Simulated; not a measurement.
**Charge state +1 of Sc_Si in SiC (P6_3mc)**

One charge state (+1) of a substitutional impurity in SiC (P6_3mc), run in a cell of 108 host atoms with 1 Si taken out and 1 Sc put in.

Program: an electronic-structure code. Level of theory: plane-wave PAW DFT, r2SCAN; relaxation and single points of a defect supercell at fixed charge in a uniform background. Results are calculated unless marked as measured.

## Step 1: Set-up

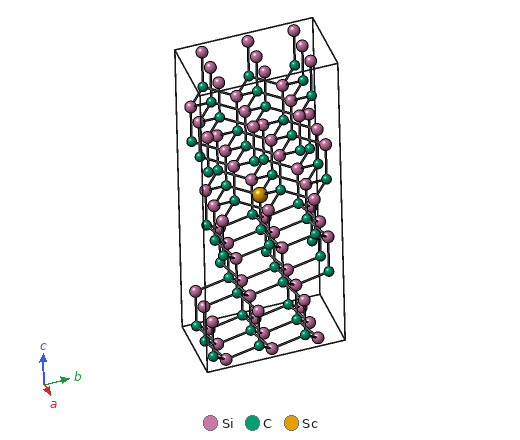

Start, viewed slightly off an axis; silicon pink, carbon teal, scandium orange. Some periodic images of atoms are drawn too.

The cell holds 108 atoms: 53 Si, 54 C and 1 Sc. Cell: a = 9.236 Å, b = 9.236 Å, c = 15.108 Å, α = 90.0°, β = 90.0°, γ = 120.0°. It derives from SiC (space group P6_3mc). Nearest the centre at fractional (0.667, 0.667, 0.500): Sc101 at 0.00 Å, C71 at 1.89 Å, C107 at 1.89 Å, C59 at 1.89 Å, C104 at 1.89 Å, Si77 at 3.08 Å, Si53 at 3.08 Å, Si5 at 3.08 Å. The cell carries charge +1.

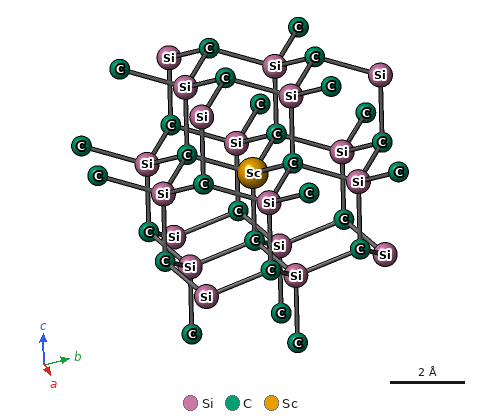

The atoms within 5 Å of the centre.

Known beforehand: the electronic dielectric constant, (7.09, 7.09, 7.35), and the static one, (10.43, 10.43, 10.95), computed on the host (DFPT, PBEsol, on the r2SCAN cell), and a cell off the functional's own equilibrium shifts the ionic part.

The cell's shortest repeat is 9.2 Å.

The run is spin-polarised, with the moment locked to 2 μB.

## Step 2: Relaxation, r2SCAN

Random displacements of about 0.05 Å break the site symmetry at the start, so that the relaxation can reach a distorted minimum if there is one. Forces are taken at one point at (¼, ¼, ¼). The cell holds 1 electron fewer than the neutral one, with a uniform background that keeps it neutral on the whole. The moment is locked at 2 μB to get this spin state; other moments, where tried, are runs of their own.

Contents of qp1_M2.relax/input.yaml:

```yaml
crystal:
  lattice:
    - [3.07866498, 0.0, 0.0]
    - [-1.53933249, 2.66620208, 0.0]
    - [0.0, 0.0, 15.1078644]
  atoms:
    - { symbol: Si, position: [0.33333333, 0.66666667, 0.8329854] }
    - { symbol: Si, position: [0.66666667, 0.33333333, 0.3329854] }
    - { symbol: Si, position: [0.66666667, 0.33333333, 0.66650102] }
    - { symbol: Si, position: [0.33333333, 0.66666667, 0.16650102] }
    - { symbol: Si, position: [0.0, 0.0, 0.49972248] }
    - { symbol: Si, position: [0.0, 0.0, 0.99972248] }
    - { symbol: C, position: [0.0, 0.0, 0.87436694] }
    - { symbol: C, position: [0.0, 0.0, 0.37436694] }
    - { symbol: C, position: [0.33333333, 0.66666667, 0.70799668] }
    - { symbol: C, position: [0.66666667, 0.33333333, 0.20799668] }
    - { symbol: C, position: [0.66666667, 0.33333333, 0.54152848] }
    - { symbol: C, position: [0.33333333, 0.66666667, 0.04152848] }
  supercell: [3, 3, 1]
  defects: [{ substitution: { at: 100, symbol: Sc } }]
total_charge: 1
basis:
  ecutwfc: 500
  xc_grid: 2
hamiltonian:
  xc: r2scan
  pseudopotentials: { kind: paw, paw: { folder: soft_1 } }
kpoints:
  mp_grid: { grid: [1, 1, 1], shift: [0.25, 0.25, 0.25] }
magnetization:
  spin_polarized: true
  initial_magnetization: 2
  spin_locking: { lock_magnetization: hard }
scf:
  occupations: { method: fixed }
  max_iter: 60
output:
  forces: true
  charged_corrections:
    epsilon: [7.09, 7.09, 7.35]
    static_epsilon: [10.43, 10.43, 10.95]
relax:
  f_tol: 0.02
  max_steps: 80
  random_displacement: { amplitude: 0.05, seed: 6261 }
checkpoint:
  write: "../qp1_M2.relax.run"
  compress: false
  write_wavefunctions: true
  write_every: 100000
```

Command:

```sh
dft run input.yaml --threads 4 --pin off --max-ram 15073MiB --backend cpu --events-out ev --progress --plain --runs-dir out
```

Numbers of over 12 decimals in the logs are rounded to 6 here.

Output:

```text
[... repeated set-up lines and file paths are left out, and long positions are rounded to six places ...]
Warning: This run holds its total moment fixed (magnetization.spin_locking.lock_magnetization: hard) and mixes its density by anderson or broyden (scf.mixing.algorithm, typed or taken by auto). [...]
Engine: dft, aarch64-unknown-linux-gnu
Pseudopotentials: kind: paw
Pseudopotential: Si, paw, valence charge 4, recommended cutoff 500 eV (meta_gga), soft_1/Si.paw
Pseudopotential: C, paw, valence charge 4, recommended cutoff 500 eV (meta_gga), soft_1/C.paw
Pseudopotential: Sc, paw, valence charge 11, recommended cutoff 500 eV (meta_gga), soft_1/Sc.paw
Functional definition: r2SCAN
  parameter k0 = 0.174
  parameter k1 = 0.065
  parameter a1 = 4.9479
  exchange = r2scan_x(k0 = k0, k1 = k1, a1 = a1)
  correlation = r2scan_c
Crystal: 108 atoms, lattice volume = 1116.095 Å³
Basis set: ecut = 500 eV, 28399 PW (Γ), exchange–correlation on 144×144×240 points (8 copies of the dense FFT grid, shifted against one another)
Bands: 328, of which v1, the nominal top of the filled ones, is band 219 counted from 1 (218 counted from 0)
Symmetry: 1 space group operations
k-points: 1
Non-local potential: Si, projectors of the file, l = 0: 2, l = 1: 2, l = 2: 1
Non-local potential: C, projectors of the file, l = 0: 2, l = 1: 2, l = 2: 1
Non-local potential: Sc, projectors of the file, l = 0: 3, l = 1: 2, l = 2: 3, l = 3: 1
PAW form: soft (Blöchl's): semilocal exchange-correlation on the pseudo side does not see the compensation charge
PAW frozen core: Si, regenerated for the run's functional (the file was generated under x = pbe(κ = 0.804, μ = 0.219515), c = pbe(β = 0.066725))
PAW frozen core: C, regenerated for the run's functional (the file was generated under x = pbe(κ = 0.804, μ = 0.219515), c = pbe(β = 0.066725))
PAW frozen core: Sc, regenerated for the run's functional (the file was generated under x = pbe(κ = 0.804, μ = 0.219515), c = pbe(β = 0.066725))
PAW one-centre angular grid: Si, 302 points (default); XC on 160 Gauss nodes
PAW one-centre angular grid: C, 302 points (default); XC on 219 of its mesh's 2255 points in the sphere
PAW one-centre angular grid: Sc, 590 points (default); XC on 224 Gauss nodes
Initial density: superposition of atomic densities (chi_scale 0.1, normalization cell, long waves kept (reshape's long-wave potential 0.46 eV rms))
Starting moments: Σ|m| = 2 μB on 108 of 108 sites
Initial wavefunctions: pseudopotential atomic-orbital guess
Functional: x = r2scan, c = r2scan; τ floored in thin density (d = 2e-4 eV/Å³)
SCF iter   1: F=—  HF=-49719.780205 eV  |F-HF|=—  |Δ(HF+E_count)|=         —  Δρ=7.33e-2 (↑7.33e-2 ↓7.19e-2)  dr2=3.26e2  dr2_τ=7.48e0  dr2_m=4.51e-2  M=2.000 μB ∫|m|=2.009 μB  β_m=1.20  ethr=3.10e-3  ⟨swp⟩=4.0  Hψ=2232  notcnv=0  defer=212
preconditioner: auto → Resta (q_TF=auto, 2.334 Å⁻¹)  ε∞=4.0  [insulator: Δε(μ)=0.146 eV  Ē_g=13.419 eV  n_scr=244 (ndim 8)  ℏωp=23.0 eV  f_vac=0.000  ε∞_Penn≈4.0]
spin=Collinear: Resta preconditioning applied to the charge; magnetization (m = ρ↑ − ρ↓) channel mixes plain (no charge-response kernel on spin).
SCF iter   2: F=—  HF=-49656.740011 eV  |F-HF|=—  |Δ(HF+E_count)|=    6.30e1  Δρ=4.27e-2 (↑4.27e-2 ↓4.24e-2)  dr2=1.07e2  dr2_τ=3.87e-1  dr2_m=1.19e-2  M=2.000 μB ∫|m|=2.270 μB  β_m=1.20  ethr=3.10e-3  ⟨swp⟩=3.0  Hψ=1124  notcnv=0  defer=212  κ⁻¹=1.0e0(r=1)
SCF iter   3: F=—  HF=-49637.585663 eV  |F-HF|=—  |Δ(HF+E_count)|=    1.92e1  Δρ=1.91e-2 (↑1.59e-2 ↓1.91e-2)  dr2=1.41e1  dr2_τ=8.24e-2  dr2_m=2.65e-1  M=2.000 μB ∫|m|=2.717 μB  β_m=1.20  ethr=3.10e-3  ⟨swp⟩=3.5  Hψ=1583  notcnv=0  defer=212  κ⁻¹=7.1e-2(r=2)
SCF iter   4: F=—  HF=-49637.708411 eV  |F-HF|=—  |Δ(HF+E_count)|=   1.23e-1  Δρ=1.33e-2 (↑1.28e-2 ↓1.33e-2)  dr2=7.07e0  dr2_τ=2.30e-2  dr2_m=1.20e-2  M=2.000 μB ∫|m|=2.439 μB  β_m=1.20  ethr=3.10e-3  ⟨swp⟩=1.5  Hψ=674  notcnv=0  defer=212  κ⁻¹=8.9e-3(r=3)
SCF iter   5: F=—  HF=-49638.485724 eV  |F-HF|=—  |Δ(HF+E_count)|=   7.77e-1  Δρ=1.01e-2 (↑5.22e-3 ↓1.01e-2)  dr2=7.25e0  dr2_τ=3.84e-2  dr2_m=1.89e-1  M=2.000 μB ∫|m|=2.531 μB  β_m=1.20  ethr=1.62e-3  ⟨swp⟩=3.0  Hψ=877  notcnv=0  defer=214  κ⁻¹=1.1e-3(r=4)
SCF iter   6: F=—  HF=-49638.185831 eV  |F-HF|=—  |Δ(HF+E_count)|=   3.00e-1  Δρ=5.98e-3 (↑5.23e-3 ↓5.98e-3)  dr2=1.30e0  dr2_τ=8.10e-3  dr2_m=2.23e-2  M=2.000 μB ∫|m|=2.287 μB  β_m=1.20  ethr=1.62e-3  ⟨swp⟩=2.5  Hψ=567  notcnv=0  defer=214  κ⁻¹=8.5e-4(r=5)
SCF iter   7: F=—  HF=-49638.280167 eV  |F-HF|=—  |Δ(HF+E_count)|=   9.43e-2  Δρ=2.84e-3 (↑2.37e-3 ↓2.84e-3)  dr2=3.65e-1  dr2_τ=2.00e-3  dr2_m=9.61e-3  M=2.000 μB ∫|m|=2.303 μB  β_m=1.20  ethr=2.96e-4  ⟨swp⟩=2.0  Hψ=465  notcnv=0  defer=214  κ⁻¹=7.2e-4(r=6)
SCF iter   8: F=—  HF=-49638.307257 eV  |F-HF|=—  |Δ(HF+E_count)|=   2.71e-2  Δρ=1.43e-3 (↑7.61e-4 ↓1.43e-3)  dr2=6.13e-2  dr2_τ=6.74e-4  dr2_m=4.34e-3  M=2.000 μB ∫|m|=2.313 μB  β_m=1.20  ethr=8.33e-5  ⟨swp⟩=3.5  Hψ=892  notcnv=0  defer=214  κ⁻¹=1.8e-4(r=7)
SCF iter   9: F=—  HF=-49638.311026 eV  |F-HF|=—  |Δ(HF+E_count)|=   3.77e-3  Δρ=8.93e-4 (↑5.82e-4 ↓8.93e-4)  dr2=3.08e-2  dr2_τ=1.44e-4  dr2_m=1.08e-3  M=2.000 μB ∫|m|=2.295 μB  β_m=1.20  ethr=1.40e-5  ⟨swp⟩=2.5  Hψ=1002  notcnv=0  defer=214  κ⁻¹=3.9e-5(r=8)
SCF iter  10: F=—  HF=-49638.311985 eV  |F-HF|=—  |Δ(HF+E_count)|=   9.59e-4  Δρ=5.62e-4 (↑3.71e-4 ↓5.62e-4)  dr2=1.39e-2  dr2_τ=1.28e-4  dr2_m=7.51e-4  M=2.000 μB ∫|m|=2.292 μB  β_m=1.20  ethr=7.02e-6  ⟨swp⟩=3.0  Hψ=895  notcnv=0  defer=214  κ⁻¹=2.4e-5(r=8)
SCF iter  11: F=—  HF=-49638.312429 eV  |F-HF|=—  |Δ(HF+E_count)|=   4.43e-4  Δρ=2.83e-4 (↑2.48e-4 ↓2.83e-4)  dr2=2.32e-3  dr2_τ=1.74e-5  dr2_m=5.78e-5  M=2.000 μB ∫|m|=2.287 μB  β_m=1.20  ethr=3.17e-6  ⟨swp⟩=2.0  Hψ=856  notcnv=0  defer=214  κ⁻¹=4.5e-5(r=8)
SCF iter  12: F=—  HF=-49638.312150 eV  |F-HF|=—  |Δ(HF+E_count)|=   2.79e-4  Δρ=1.79e-4 (↑1.73e-4 ↓1.79e-4)  dr2=8.56e-4  dr2_τ=7.28e-6  dr2_m=1.26e-5  M=2.000 μB ∫|m|=2.287 μB  β_m=1.20  ethr=5.29e-7  ⟨swp⟩=2.0  Hψ=1094  notcnv=0  defer=214  κ⁻¹=1.4e-5(r=8)
SCF iter  13: F=—  HF=-49638.312443 eV  |F-HF|=—  |Δ(HF+E_count)|=   2.94e-4  Δρ=8.96e-5 (↑6.88e-5 ↓8.96e-5)  dr2=2.18e-4  dr2_τ=1.78e-6  dr2_m=9.38e-6  M=2.000 μB ∫|m|=2.286 μB  β_m=1.20  ethr=1.95e-7  ⟨swp⟩=2.5  Hψ=886  notcnv=0  defer=214  κ⁻¹=6.8e-6(r=8)
SCF iter  14: F=—  HF=-49638.312486 eV  |F-HF|=—  |Δ(HF+E_count)|=   4.28e-5  Δρ=4.52e-5 (↑3.95e-5 ↓4.52e-5)  dr2=6.09e-5  dr2_τ=5.56e-7  dr2_m=2.04e-6  M=2.000 μB ∫|m|=2.286 μB  β_m=1.20  ethr=4.98e-8  ⟨swp⟩=2.0  Hψ=888  notcnv=0  defer=214  κ⁻¹=2.7e-5(r=8)
[...]
SCF iter   5: F=—  HF=-49644.011477 eV  |F-HF|=—  |Δ(HF+E_count)|=   7.97e-5  Δρ=5.41e-5 (↑4.83e-5 ↓5.41e-5)  dr2=1.03e-4  dr2_τ=9.24e-7  dr2_m=2.22e-6  M=2.000 μB ∫|m|=2.318 μB  β_m=1.20  ethr=7.36e-8  ⟨swp⟩=2.0  Hψ=886  notcnv=0  defer=206  κ⁻¹=3.8e-3(r=4)
SCF iter   6: F=—  HF=-49644.011464 eV  |F-HF|=—  |Δ(HF+E_count)|=   1.28e-5  Δρ=1.45e-5 (↑1.35e-5 ↓1.45e-5)  dr2=5.35e-6  dr2_τ=8.70e-8  dr2_m=1.82e-7  M=2.000 μB ∫|m|=2.318 μB  β_m=1.20  ethr=2.34e-8  ⟨swp⟩=2.0  Hψ=888  notcnv=0  defer=206  κ⁻¹=4.6e-4(r=5)
SCF iter   7: F=—  HF=-49644.011029 eV  |F-HF|=—  |Δ(HF+E_count)|=   4.35e-4  Δρ=9.22e-6 (↑8.56e-6 ↓9.22e-6)  dr2=2.43e-6  dr2_τ=2.52e-8  dr2_m=8.46e-8  M=2.000 μB ∫|m|=2.318 μB  β_m=1.20  ethr=1.22e-9  ⟨swp⟩=2.0  Hψ=886  notcnv=0  defer=206  κ⁻¹=2.1e-4(r=6)
SCF iter   8: F=—  HF=-49644.011030 eV  |F-HF|=—  |Δ(HF+E_count)|=   8.82e-7  Δρ=4.05e-6 (↑3.38e-6 ↓4.05e-6)  dr2=4.89e-7  dr2_τ=5.20e-9  dr2_m=1.64e-8  M=2.000 μB ∫|m|=2.318 μB  β_m=1.20  ethr=5.56e-10  ⟨swp⟩=2.0  Hψ=888  notcnv=0  defer=206  κ⁻¹=5.8e-5(r=7)
SCF iter   9: F=—  HF=-49644.011030 eV  |F-HF|=—  |Δ(HF+E_count)|=   1.74e-7  Δρ=1.36e-6 (↑1.09e-6 ↓1.36e-6)  dr2=5.40e-8  dr2_τ=5.32e-10  dr2_m=1.65e-9  M=2.000 μB ∫|m|=2.318 μB  β_m=1.20  ethr=2.28e-11  ⟨swp⟩=2.5  Hψ=1890  notcnv=0  κ⁻¹=9.6e-6(r=8)
SCF iter  10: F=-49644.011031 eV  HF=-49644.011031 eV  |F-HF|=8.73e-10  |Δ(HF+E_count)|=   1.67e-8  Δρ=7.89e-7 (↑6.56e-7 ↓7.89e-7)  dr2=1.90e-8  dr2_τ=1.67e-10  dr2_m=3.46e-10  M=2.000 μB ∫|m|=2.318 μB  ethr=1.23e-11  ⟨swp⟩=3.0  Hψ=1401  notcnv=0
SCF 11 converged in 10 iterations: F = -49644.011031 eV  dr2 = 1.90e-8
relax step  11: F+E_penalty+E_count = -49644.01103050 eV  Δ(F+E_penalty+E_count) = -4.314e-4 eV  max|allowed force component| = 1.256e-2 eV/Å  Δτ_max = 0.0104 Å  (10 SCF iters, accepted)
NSCF: frozen V_eff on 1 k-points
the band table was solved once a step of the walk had ended and its energy, with any forces and stress, was formed, with the checks that follow a solve (3468 applications of the Hamiltonian). They found nothing against the state; [...]
iter 1 solved again at ethr=4.30e-12 eV; its pass at ethr=3.10e-3 eV (dr2=1.88e-8 eV) is discarded
SCF iter   1: F=—  HF=-49644.011031 eV  |F-HF|=—  |Δ(HF+E_count)|=         —  Δρ=7.88e-7 (↑6.56e-7 ↓7.88e-7)  dr2=1.89e-8  dr2_τ=1.67e-10  dr2_m=3.46e-10  M=2.000 μB ∫|m|=2.318 μB  β_m=1.20  ethr=4.30e-12  ⟨swp⟩=1.0  Hψ=1826  notcnv=0
SCF iter   2: F=-49644.011031 eV  HF=-49644.011031 eV  |F-HF|=9.97e-10  |Δ(HF+E_count)|=   3.90e-9  Δρ=5.75e-7 (↑5.10e-7 ↓5.75e-7)  dr2=1.06e-8  dr2_τ=6.54e-11  dr2_m=7.22e-11  M=2.000 μB ∫|m|=2.318 μB  ethr=4.30e-12  ⟨swp⟩=3.0  Hψ=1144  notcnv=0
SCF 12 converged in 2 iterations: F = -49644.011031 eV  dr2 = 1.06e-8
NSCF: frozen V_eff on 1 k-points
the band table was solved once a step of the walk had ended and its energy, with any forces and stress, was formed, with the checks that follow a solve (2114 applications of the Hamiltonian). They found nothing against the state; [...]
SCF converged after 2 iterations
Stability not checked: this state was not tested for a lower state beside it, because the mixer in use, unlike msr1, does not test its closes by its own steps (another_mixer; see scf.mixing.algorithm and scf.lower_state_search)
Magnetization: 2.0000 μB (220.0000 up, 218.0000 down)
Absolute magnetization: 2.3232 μB (∫|ρ↑−ρ↓|, with the PAW one-centre terms)
Spin contamination: 0.0115 ħ² per cell (⟨S²⟩ above its minimum at these occupations)
Per-site moments (μB) at R_I (Å): [(1.994383479772723e-5, 0.775505), (-0.000397048, 0.776044), (-0.000343444, 0.776162), [... 105 left out ...]
Free energy (F): -49644.011031 eV
Harris-Foulkes:  -49644.011031 eV  (|F-HF|=9.97e-10)
Internal energy: -49644.011031 eV  (E = F + TS)
E sigma→0 (E₀):  -49644.011031 eV
Fermi energy:    9.191514 (↑ 9.191514, ↓ 9.178154) eV
--- Per-component energies (eV) ---
  E_band       = 1210.936767
  E_kinetic    = 7371.018826
  E_local      = -6115.184133  (includes V_loc(G=0)·N_el)
  E_nonlocal   = 2500.720804
  E_hartree    = 2126.053287
  E_xc         = -5500.148647
  E_vxc        = -6416.001211  (∫ρ·V_xc dr)
  E_paw        = -33955.133466  (= ΣΔE_a)
  E_vpaw       = -682.604934  (= ΣTr[D̂ρ^β])
  E_aug_tail   = 0.000804  (compensation charges beyond the density's cutoff)
  E_vtau       = 300.880352  (kinetic-family band-sum trace: ∫τ·v_τ [+ j·A + Jᵃ·Aᵃ] dr)
  E_ewald      = -16065.711272
  E_core_change = -5.627235  (= ΣΔE_core)
  E_smearing   = -0.000000  (= −TS)
  E_closure    = 0.000000  (closes the sum)
  E_deformation_potential = 18.224609  (in the stress; not in F)
  Σ components = -49644.011031   (vs F -49644.011031, Δ=0.00e0)
--- Forces (eV/Å), atoms counted from 1 ---
  atom   1  Si    -0.00044109    -0.00172254    -0.00034043
  atom   2  Si    -0.00190894    -0.00161350    -0.00143230
  [... 2 atoms left out ...]
  atom   5  Si     0.00158171     0.00262856    -0.00122713
  [... 47 atoms left out ...]
  atom  53  Si    -0.00567916    -0.00241767    -0.00036819
  [... 5 atoms left out ...]
  atom  59  C     -0.00043694    -0.00942616     0.00654321
  [... 5 atoms left out ...]
  atom  65  Si     0.00179777    -0.00063369     0.00108273
  [... 5 atoms left out ...]
  atom  71  C      0.00159109    -0.00723103    -0.00338918
  [... 5 atoms left out ...]
  atom  77  Si    -0.00378830     0.00400479     0.00053561
  [... 11 atoms left out ...]
  atom  89  Si     0.00287761     0.00265750    -0.00360984
  [... 11 atoms left out ...]
  atom 101  Sc    -0.00133030     0.01225732    -0.00530348
  [... 2 atoms left out ...]
  atom 104  C     -0.00362694     0.00014484     0.01230469
  [... 2 atoms left out ...]
  atom 107  C      0.00323414     0.00017600     0.00250259
  [... 1 atom left out ...]
  max |Σ_I F_I| component: 3.02e-2 eV/Å
--- Charged-cell corrections in eV (Makov–Payne, q = +1.000 e, ε = [10.430, 10.430, 10.950]) ---
  F (periodic)     = -49644.011031  (uncorrected; the corrections below are reported, never added to it)
  E_corr1          = +0.166523  (monopole, q²α_M/2ε̄L, of the cell on which ε is isotropic)
  F Makov-Payne    = -49643.844508  (F + E_corr1; no measured alignment; for a localised charge, not one spread in a band: unchecked)
  no potential alignment in this run, which stands beside a crystal: run the host's input off dft write-host-input, and read the two finished runs by dft place-levels (neither reads a slab, a wire or a sheet, whose cell leaves a vacuum)
--- Band table (eV) ---
  k-point 0 ↑: bands = ["-40.8740", "-18.7889", "-18.6552", "-18.6209", [... 320 left out ...] "18.1478", "18.1893", "18.2117", "18.2422"]
  k-point 0 ↓: bands = ["-40.6277", "-18.4355", "-18.4214", "-18.4127", [... 320 left out ...] "18.1670", "18.2046", "18.2256", "18.2612"]
--- Relaxed structure (11 steps of the walk, 10 accepted, 0 SCFs on fresh bases) ---
  F+E_penalty+E_count = -49644.01103050 eV   max|allowed force component| = 1.256e-2 eV/Å
  atoms:
    - { symbol: Si, position: [0.111586, 0.221992, 0.832794] }
    - { symbol: Si, position: [0.222121, 0.111390, 0.332181] }
    [... 2 atoms left out ...]
    - { symbol: Si, position: [0.001719, 0.000889, 0.499878] }
    [... 47 atoms left out ...]
    - { symbol: Si, position: [0.331589, 0.330821, 0.499903] }
    [... 5 atoms left out ...]
    - { symbol: C, position: [0.546351, 0.424969, 0.545662] }
    [... 5 atoms left out ...]
    - { symbol: Si, position: [0.326450, 0.665464, 0.498833] }
    [... 5 atoms left out ...]
    - { symbol: C, position: [0.538525, 0.795474, 0.547883] }
    [... 5 atoms left out ...]
    - { symbol: Si, position: [0.668515, 0.007027, 0.498782] }
    [... 11 atoms left out ...]
    - { symbol: Si, position: [0.667298, 0.333828, 0.499574] }
    [... 11 atoms left out ...]
    - { symbol: Sc, position: [0.659937, 0.670323, 0.494618] }
    [... 2 atoms left out ...]
    - { symbol: C, position: [0.666204, 0.667762, 0.353731] }
    [... 2 atoms left out ...]
    - { symbol: C, position: [0.905691, 0.785864, 0.545053] }
    [... 1 atom left out ...]
```

Elapsed: 16 min, on 4 threads of Arm Neoverse V1, shared host; peak memory 5.4 GiB.

[end of part 1 of 2]

[Logs are printed without paths, hosts, clocks, repeated set-up lines and the standing remarks that a program may print on its own settings, such as how far it seeks lower states.]

[Hosts, paths, dates, database ids (printed as entryN), source tags and the programs' standing remarks are cut or masked in the printed files.]

[A defect's name tells the site on which it was built; relaxed atoms can leave that site.]

[For some hosts the program warned that the k-mesh of the response run may be too coarse for force constants and the static dielectric constant; such warnings are not shown here.]
